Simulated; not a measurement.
The system is AgBr, space group Fm-3m.

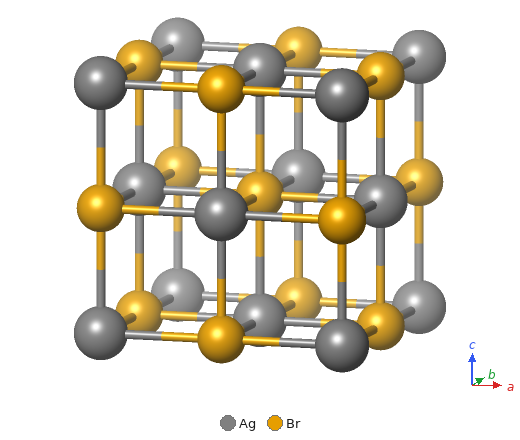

The structure (silver grey, bromine orange). Some periodic images of atoms are drawn too.

The structure is cubic, space group Fm-3m (No. 225). Conventional cell: a = 5.584 Å, b = 5.584 Å, c = 5.584 Å, α = 90.00°, β = 90.00°, γ = 90.00°. Nearest to Ag lie 6 Br at 2.79 Å. Nearest to Br lie 6 Ag at 2.79 Å. Farther neighbours and most contacts between anions are not listed.

```xyz
2
Lattice="0.0000 2.7919 2.7919 2.7919 0.0000 2.7919 2.7919 2.7919 0.0000" Properties=species:S:1:pos:R:3 pbc="T T T"
Ag    0.0000    0.0000    0.0000
Br    2.7919    2.7919    2.7919
```

Method: DFT LDA, scalar-relativistic, plane waves, PAW. Run with cutoff 420 eV, 12×12×12 k-mesh, fixed occupations, 4×4×4 q-mesh.

The database entry behind the starting cell differs from later determinations by our own check (about 0.6 % short of the room-temperature cell), so it need not match the best structure at ambient conditions.

Q: Give the ε₀ (ions relaxed, fixed cell) at this level of theory.

Cubic symmetry reduces a second-rank tensor to one number. Polar modes add to the electronic screening, so the static value lies above ε∞ (6.93 on average), here by 6.00. The ε₀ (ions relaxed, fixed cell) is isotropic, 12.93.

ε₀ (ions relaxed, fixed cell):

```
12.93  0.00  0.00
 0.00 12.93  0.00
 0.00  0.00 12.93
```

Measured cost of this study's runs, whether or not they are used above (LDA, AgBr, 2 atoms, cutoff 420 eV), all on 4 threads of Arm Neoverse V1, shared host:

| run | k-mesh | q-mesh | runs | wall time |
| --- | --- | --- | --- | --- |
| SCF | 6×6×6 | – | 1 | 0.94 s |
| cell relaxation | 10×10×10 | – | 1 | 3.4 s |
| cell relaxation | 12×12×12 | – | 1 | 3.2 s |
| DFPT phonons | 12×12×12 | 4×4×4 | 6 | 5.1 to 5.3 min each |
| SCF | 12×12×12 | – | 5 | 0.85 to 1.1 s each |

[Logs are printed without paths, hosts, clocks, repeated set-up lines and the standing remarks that a program may print on its own settings, such as how far it seeks lower states.]

[Hosts, paths, dates, database ids (printed as entryN), source tags and the programs' standing remarks are cut or masked in the printed files.]

[A step with changed settings may run another functional than the one named; its input shows which.]
